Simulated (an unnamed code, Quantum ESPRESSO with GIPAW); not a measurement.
# How far relaxation moves the shieldings of LiTaO3

Aim: relax the atoms of LiTaO3 and see how far that moves its NMR shieldings.

The geometry is computed with Quantum ESPRESSO with GIPAW 8.0dev (patched build); DFT, PBEsol, plane-wave PAW (pslibrary 1.0.0 recipes), relaxation.

## Step 1: The starting structure

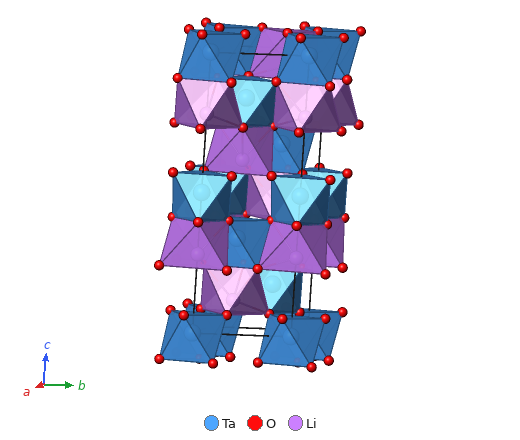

Start, viewed slightly off an axis; tantalum blue, oxygen red, lithium purple. This picture shows the conventional cell, with its axes. Some periodic images of atoms are drawn too.

## Step 2: Relaxation

The atoms that the input leaves free are moved downhill until their forces fall under the threshold; the cell stays fixed.

relax.in

```
&control
  calculation = 'relax'
  prefix = 'x'
  outdir = './tmp/'
  pseudo_dir = './'
  nstep = 50
  forc_conv_thr = 6.0d-04
  etot_conv_thr = 1.0d-05
/
&system
  ibrav = 0
  nat = 10
  ntyp = 3
  ecutwfc = 50
  ecutrho = 330
  nbnd = 34
/
&electrons
  conv_thr = 1.0d-08
  mixing_beta = 0.7
  electron_maxstep = 100
/
&ions
/
ATOMIC_SPECIES
  Ta 180.948 Ta.pbesol-spn-kjpaw_psl.1.0.0-gipaw.UPF
  O 15.999 O.pbesol-n-kjpaw_psl.1.0.0-gipaw.UPF
  Li 6.940 Li.pbesol-sl-kjpaw_psl.1.0.0-gipaw.UPF
CELL_PARAMETERS angstrom
  2.57700000 1.48783164 4.59433333
  -2.57700000 1.48783164 4.59433333
  0.00000000 -2.97566329 4.59433333
ATOMIC_POSITIONS crystal
  Ta 0.49910000 0.49910000 0.49910000
  Ta 0.99910000 0.99910000 0.99910000
  O 0.13630000 0.77357000 0.38073000
  O 0.77357000 0.38073000 0.13630000
  O 0.38073000 0.13630000 0.77357000
  O 0.88073000 0.27357000 0.63630000
  O 0.63630000 0.88073000 0.27357000
  O 0.27357000 0.63630000 0.88073000
  Li 0.21920000 0.21920000 0.21920000
  Li 0.71920000 0.71920000 0.71920000
K_POINTS automatic
  4 4 4 0 0 0
```

Started as:

```
$ mpirun -np 4 pw.x -nk 4 -in relax.in > relax.out
```

What it wrote:

```text
using ibrav=0 with symmetry is DISCOURAGED, use correct ibrav instead

     bravais-lattice index     =            0
     lattice parameter (alat)  =      10.3440  a.u.
     unit-cell volume          =     713.2447 (a.u.)^3
     number of atoms/cell      =           10
     number of atomic types    =            3
     number of electrons       =        68.00
     number of Kohn-Sham states=           34
     kinetic-energy cutoff     =      50.0000  Ry
     charge density cutoff     =     330.0000  Ry
     scf convergence threshold =      1.0E-08
     mixing beta               =       0.7000
     number of iterations used =            8  plain     mixing
     energy convergence thresh.=      1.0E-05
     force convergence thresh. =      6.0E-04
     Exchange-correlation= SLA-PW-PSX-PSC
                           (   1   4  10   8   0   0   0)
     nstep                     =           50

     celldm(1)=  10.343980  celldm(2)=   0.000000  celldm(3)=   0.000000
     celldm(4)=   0.000000  celldm(5)=   0.000000  celldm(6)=   0.000000

     crystal axes: (cart. coord. in units of alat)
               a(1) = (   0.470788   0.271810   0.839332 )
               a(2) = (  -0.470788   0.271810   0.839332 )
               a(3) = (   0.000000  -0.543619   0.839332 )

     reciprocal axes: (cart. coord. in units 2 pi/alat)
               b(1) = (  1.062049  0.613174  0.397141 )
               b(2) = ( -1.062049  0.613174  0.397141 )
               b(3) = (  0.000000 -1.226348  0.397141 )

     PseudoPot. # 1 for Ta read from file:
     ./Ta.pbesol-spn-kjpaw_psl.1.0.0-gipaw.UPF

     PseudoPot. # 2 for O  read from file:
     ./O.pbesol-n-kjpaw_psl.1.0.0-gipaw.UPF

     PseudoPot. # 3 for Li read from file:
     ./Li.pbesol-sl-kjpaw_psl.1.0.0-gipaw.UPF

     atomic species   valence    mass     pseudopotential
     Ta               13.00   180.94800     Ta( 1.00)
     O                 6.00    15.99900     O ( 1.00)
     Li                3.00     6.94000     Li( 1.00)

      6 Sym. Ops. (no inversion) found ( 3 have fractional translation)

   Cartesian axes

     site n.     atom                  positions (alat units)
         1        Ta     tau(   1) = (  -0.0000000  -0.0000000   1.2567315  )
         2        Ta     tau(   2) = (   0.0000000  -0.0000000   2.5157293  )
         3        O      tau(   3) = (  -0.3000192   0.0403393   1.0832417  )
         4        O      tau(   4) = (   0.1849445   0.2396546   1.0832417  )
         5        O      tau(   5) = (   0.1150748  -0.2799939   1.0832417  )
         6        O      tau(   6) = (   0.2858438  -0.0321551   1.5029076  )
         7        O      tau(   7) = (  -0.1150748   0.2636255   1.5029076  )
         8        O      tau(   8) = (  -0.1707690  -0.2314704   1.5029076  )
         9        Li     tau(   9) = (   0.0000000  -0.0000000   0.5519446  )
        10        Li     tau(  10) = (   0.0000000  -0.0000000   1.8109423  )

     number of k points=    13
                       cart. coord. in units 2pi/alat
        k(    1) = (   0.0000000   0.0000000   0.0000000), wk =   0.0312500
        k(    2) = (   0.0000000  -0.3065870   0.0992853), wk =   0.1875000
        k(    3) = (  -0.0000000   0.6131741  -0.1985707), wk =   0.0937500
        k(    4) = (  -0.2655122  -0.1532935   0.1985707), wk =   0.1875000
        k(    5) = (  -0.2655122   0.7664676  -0.0992853), wk =   0.3750000
        k(    6) = (  -0.2655122   0.4598805   0.0000000), wk =   0.1875000
        k(    7) = (   0.5310243   0.3065870  -0.3971413), wk =   0.0937500
        k(    8) = (   0.0000000   0.0000000   0.2978560), wk =   0.0625000
        k(    9) = (   0.0000000   0.9197611   0.0000000), wk =   0.1875000
        k(   10) = (   0.0000000   0.6131741   0.0992853), wk =   0.1875000
        k(   11) = (   0.7965365   0.4598805  -0.2978560), wk =   0.1875000
        k(   12) = (   0.7965365   0.1532935  -0.1985707), wk =   0.1875000
        k(   13) = (   0.0000000   0.0000000  -0.5957120), wk =   0.0312500

     Dense  grid:    72105 G-vectors     FFT dimensions: (  60,  60,  60)

     Smooth grid:    34023 G-vectors     FFT dimensions: (  48,  48,  48)

     Check: negative core charge=   -0.000002

     Initial potential from superposition of free atoms

     starting charge      67.9888, renormalised to      68.0000
     Starting wfcs are   54 randomized atomic wfcs

     Self-consistent Calculation

     iteration #  1     ecut=    50.00 Ry     beta= 0.70
     Davidson diagonalization with overlap
     ethr =  1.00E-02,  avg # of iterations =  1.0

     total energy              =   -1711.74363447 Ry
     estimated scf accuracy    <       3.37549205 Ry

     iteration #  2     ecut=    50.00 Ry     beta= 0.70
     Davidson diagonalization with overlap
     ethr =  4.96E-03,  avg # of iterations =  9.2

     total energy              =   -1712.97452401 Ry
     estimated scf accuracy    <       5.14410055 Ry

     iteration #  3     ecut=    50.00 Ry     beta= 0.70
     Davidson diagonalization with overlap
     ethr =  4.96E-03,  avg # of iterations =  2.0

     total energy              =   -1712.50611425 Ry
     estimated scf accuracy    <       1.37950816 Ry

     iteration #  4     ecut=    50.00 Ry     beta= 0.70
     Davidson diagonalization with overlap
[...]
Self-consistent Calculation

[...]
Threshold (ethr) on eigenvalues was too large:
     Diagonalizing with lowered threshold

[...]
End of self-consistent calculation
     [one-electron energies left out]

!    total energy              =   -1713.74692586 Ry
     total all-electron energy =    -63332.352153 Ry
[...]
The total energy is the sum of the following terms:
     one-electron contribution =    -141.36462313 Ry
     hartree contribution      =     105.57463251 Ry
     xc contribution           =    -132.33042226 Ry
     ewald contribution        =    -329.13972010 Ry
     one-center paw contrib.   =   -1216.48679288 Ry

     convergence has been achieved in  14 iterations

     Forces acting on atoms (cartesian axes, Ry/au):

[...]
Total force =     0.006367     Total SCF correction =     0.000008
     Energy error            =      2.0E-04 Ry
     Gradient error          =      2.6E-03 Ry/Bohr

     number of scf cycles    =   4
     number of bfgs steps    =   3

     energy             old  =   -1713.7467225461 Ry
     energy             new  =   -1713.7469258607 Ry

     CASE: energy            _new < energy            _old

     new trust radius        =       0.0156740454 bohr
     new conv_thr            =       0.0000000004 Ry

ATOMIC_POSITIONS (crystal)
[...]
XML data file
     NEW-OLD atomic charge density approx. for the potential

     Check: negative core charge=   -0.000002

     Self-consistent Calculation

[...]
End of self-consistent calculation
     [one-electron energies left out]

!    total energy              =   -1713.74706052 Ry
     total all-electron energy =    -63332.352288 Ry
[...]
The total energy is the sum of the following terms:
     one-electron contribution =    -141.96749352 Ry
     hartree contribution      =     105.87786435 Ry
     xc contribution           =    -132.34129424 Ry
     ewald contribution        =    -328.82881967 Ry
     one-center paw contrib.   =   -1216.48731744 Ry

     convergence has been achieved in  12 iterations

     Forces acting on atoms (cartesian axes, Ry/au):

[...]
Total force =     0.001465     Total SCF correction =     0.000009
     Energy error            =      1.3E-04 Ry
     Gradient error          =      6.4E-04 Ry/Bohr

     number of scf cycles    =   5
     number of bfgs steps    =   4

     energy             old  =   -1713.7469258607 Ry
     energy             new  =   -1713.7470605177 Ry

     CASE: energy            _new < energy            _old

     new trust radius        =       0.0021911961 bohr
     new conv_thr            =       0.0000000001 Ry

ATOMIC_POSITIONS (crystal)
[...]
XML data file
     NEW-OLD atomic charge density approx. for the potential

     Check: negative core charge=   -0.000002

     Self-consistent Calculation

[...]
Threshold (ethr) on eigenvalues was too large:
     Diagonalizing with lowered threshold

[...]
total energy              =   -1713.74706452 Ry
[...]
iteration #  6     ecut=    50.00 Ry     beta= 0.70
     Davidson diagonalization with overlap
     ethr =  1.06E-11,  avg # of iterations =  7.9

     total energy              =   -1713.74706453 Ry
     estimated scf accuracy    <          7.7E-09 Ry

     iteration #  7     ecut=    50.00 Ry     beta= 0.70
     Davidson diagonalization with overlap
     ethr =  1.06E-11,  avg # of iterations =  2.0

     total energy              =   -1713.74706453 Ry
     estimated scf accuracy    <          2.0E-09 Ry

     iteration #  8     ecut=    50.00 Ry     beta= 0.70
     Davidson diagonalization with overlap
     ethr =  2.96E-12,  avg # of iterations =  8.0

     total energy              =   -1713.74706453 Ry
     estimated scf accuracy    <          1.5E-09 Ry

     iteration #  9     ecut=    50.00 Ry     beta= 0.70
     Davidson diagonalization with overlap
     ethr =  2.24E-12,  avg # of iterations =  1.7

     total energy              =   -1713.74706453 Ry
     estimated scf accuracy    <          8.4E-10 Ry

     iteration # 10     ecut=    50.00 Ry     beta= 0.70
     Davidson diagonalization with overlap
     ethr =  1.23E-12,  avg # of iterations =  6.3

     End of self-consistent calculation
     [one-electron energies left out]

!    total energy              =   -1713.74706453 Ry
     total all-electron energy =    -63332.352292 Ry
     estimated scf accuracy    <          1.9E-11 Ry

     The total energy is the sum of the following terms:
     one-electron contribution =    -142.06567435 Ry
     hartree contribution      =     105.92729713 Ry
     xc contribution           =    -132.34301348 Ry
     ewald contribution        =    -328.77826858 Ry
     one-center paw contrib.   =   -1216.48740525 Ry

     convergence has been achieved in  10 iterations

     Forces acting on atoms (cartesian axes, Ry/au):

[...]
atom    6 type  2   force =    -0.00026628    0.00001434    0.00025040
     atom    7 type  2   force =     0.00012072   -0.00023778    0.00025040
     atom    8 type  2   force =     0.00014556    0.00022343    0.00025040
     atom    9 type  3   force =     0.00000000    0.00000000   -0.00054319
     atom   10 type  3   force =     0.00000000    0.00000000   -0.00054319

     Total force =     0.001216     Total SCF correction =     0.000006
     Energy error            =      4.0E-06 Ry
     Gradient error          =      5.4E-04 Ry/Bohr

     bfgs converged in   6 scf cycles and   5 bfgs steps
     (criteria: energy <  1.0E-05 Ry, force <  6.0E-04 Ry/Bohr)

     End of BFGS Geometry Optimization

     Final energy             =   -1713.7470645304 Ry

     File ./tmp/x.bfgs deleted, as requested
Begin final coordinates

ATOMIC_POSITIONS (crystal)
[...]
O                0.8778881225        0.2723398386        0.6394316297
O                0.6394316297        0.8778881225        0.2723398386
O                0.2723398386        0.6394316297        0.8778881225
Li               0.2185427112        0.2185427112        0.2185427112
Li               0.7185427112        0.7185427112        0.7185427112
End final coordinates

     XML data file, charge density, pseudopotentials, collected wavefunctions

   JOB DONE.
```

It took 4.5 min on 4 MPI ranks of Arm Neoverse V1, shared host; peak memory 0.7 GiB; 18 min of CPU time.

The steps of the relaxation:

```csv
step,energy less that of the first step (eV),largest force (eV/Å)
1,0.0000,0.1628
2,-0.0028,0.1369
3,-0.0053,0.1091
4,-0.0081,0.0669
5,-0.0099,0.0165
6,-0.0100,0.0140
```

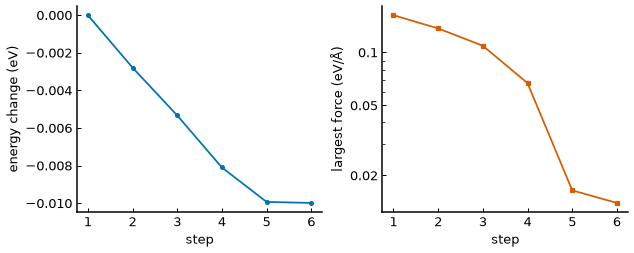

Energy and largest force along the relaxation.

The atoms that moved most (Å):

```csv
atom,dx,dy,dz,length
Ta1,0.000,0.000,0.022,0.022
Ta2,0.000,0.000,0.022,0.022
O5,-0.015,0.004,-0.004,0.017
O7,0.015,0.004,-0.004,0.017
O3,0.011,0.011,-0.004,0.017
O8,-0.011,0.011,-0.004,0.017
O4,0.004,-0.015,-0.004,0.017
O6,-0.004,-0.015,-0.004,0.017
```

Final coordinates:

```
Ta O Li
1.0
     2.57700    1.48783    4.59433
    -2.57700    1.48783    4.59433
     0.00000   -2.97566    4.59433
Ta O Li
2 6 2
Direct
  0.50070 0.50070 0.50070
  0.00070 0.00070 0.00070
  0.13943 0.77234 0.37789
  0.77234 0.37789 0.13943
  0.37789 0.13943 0.77234
  0.87789 0.27234 0.63943
  0.63943 0.87789 0.27234
  0.27234 0.63943 0.87789
  0.21854 0.21854 0.21854
  0.71854 0.71854 0.71854
```

The relaxation ends 1.0 meV an atom lower, with a largest force of 0.014 eV/Å.

## Step 3: Shieldings on the relaxed structure

The current that a uniform magnetic field induces gives the shielding at each nucleus.

pw.x and gipaw.x (a patched development version of Quantum ESPRESSO), PBEsol, 55 Ry, mesh 4×4×4.

nmr.in

```
&inputgipaw
  job = 'nmr'
  prefix = 'x'
  tmp_dir = './tmp/'
  restart_mode = 'from_scratch'
  verbosity = 'low'
  q_gipaw = 0.01
  spline_ps = .true.
  conv_threshold = 1.0d-11
  use_nmr_macroscopic_shape = .false.
  pawproj(1) = .true.
  pawproj(2) = .true.
  pawproj(3) = .true.
/
```

Started as:

```
$ mpirun -np 4 gipaw.x -in nmr.in > nmr.out
```

What it wrote:

```text
[banner, memory and clock lines left out]
[a note of our patched build left out]

     Parallelizing q-star over 1 images

     IMPORTANT: XC functional enforced from input :
     Exchange-correlation= PBESOL
                           (   1   4  10   8   0   0   0)
     Any further DFT definition will be discarded
     Please, verify this is what you really want

     Check: negative core charge=   -0.000002
[...]
WARNING: some symmetry operations do not permute x, y and z, so the susceptibility and the shape term are
     wrong: all shieldings move alike (in wurtzite BN nosym gave 13 and 6 ppm more at 3 and 6 points an axis).
     Run pw.x with nosym, and raise the mesh until the susceptibility stays

     alpha_pv=    133.7697 eV

     spline_ps is .false., expect some extrapolation errors

     q-space interpolation up to    66.00 Rydberg

     GIPAW job: nmr
     NMR macroscopic correction: no
[...]
Computing the magnetic susceptibility     isolve=0    ethr=  0.1000E-10
     Starting from scratch
[...]
Atom  1  Ta  pos: ( -0.000000 -0.000000  1.260755)  Total sigma:        3010.86
[...]
Ta      1    anisotropy:    -96.45    eta:    0.0000
[...]
Atom  2  Ta  pos: ( -0.000000 -0.000000  2.519752)  Total sigma:        3010.86
[...]
Atom  3  O   pos: ( -0.297966  0.042401  1.082452)  Total sigma:        -117.13
[...]
O       3    anisotropy:    300.19    eta:    0.2002
[...]
Atom  4  O   pos: (  0.185703  0.236845  1.082452)  Total sigma:        -117.13
[...]
Atom  5  O   pos: (  0.112263 -0.279246  1.082452)  Total sigma:        -117.13
[...]
Atom  6  O   pos: (  0.285085 -0.034964  1.502118)  Total sigma:        -117.13
[...]
Atom  7  O   pos: ( -0.112263  0.264373  1.502118)  Total sigma:        -117.13
[...]
Atom  8  O   pos: ( -0.172822 -0.229409  1.502118)  Total sigma:        -117.13
[...]
Atom  9  Li  pos: ( -0.000000 -0.000000  0.550290)  Total sigma:          84.52
[...]
Li      9    anisotropy:     -2.58    eta:    0.0000
[...]
Atom 10  Li  pos: (  0.000000 -0.000000  1.809287)  Total sigma:          84.52
[...]
```

The job ended after 13 min (4 MPI ranks; peak memory 0.48 GiB).

Before and after:

```
site  atom no.  mean bond before (Å)  after (Å)  σ_iso before (ppm)  after (ppm)
  Ta         1                 1.991      1.984              2979.9       3010.9
   O         3                 2.083      2.082              -120.6       -117.1
  Li         9                 2.174      2.180               84.49        84.52
```

## Step 4: Results

```yaml
sigma_iso_of_ta: 3011 ppm
sigma_iso_of_o: -117.1 ppm
sigma_iso_of_li: 84.52 ppm
```

What this shows: The largest change of shielding is +30.9 ppm, on Ta. The largest move of an atom is 0.022 Å in the cell's frame. Spin-orbit coupling is missing, which matters for Ta and for the light atoms bound to such centres; it can also move field gradients at such atoms, by some per cent and up to a factor of two. The scalar-relativistic files are used with non-relativistic response operators, which weighs most on the heavy atoms' own shieldings. In PBE checks against another PAW code, field gradients made this way came out (cores as stored) 4 to 9 % larger on O (three silicas and corundum) and 6 % smaller on Al (corundum alone). This build of gipaw.x prints that it is not audited and that its numbers are no references by themselves. The session's other runs are not shown; 0 of its 12 runs failed.

[Banner, clock, file and message-heading lines were taken out of the pw.x and gipaw.x logs.]

[Logs are printed without paths, hosts, clocks, repeated set-up lines and the standing remarks that a program may print on its own settings, such as how far it seeks lower states.]

[Hosts, paths, dates, database ids (printed as entryN), source tags and the programs' standing remarks are cut or masked in the printed files.]
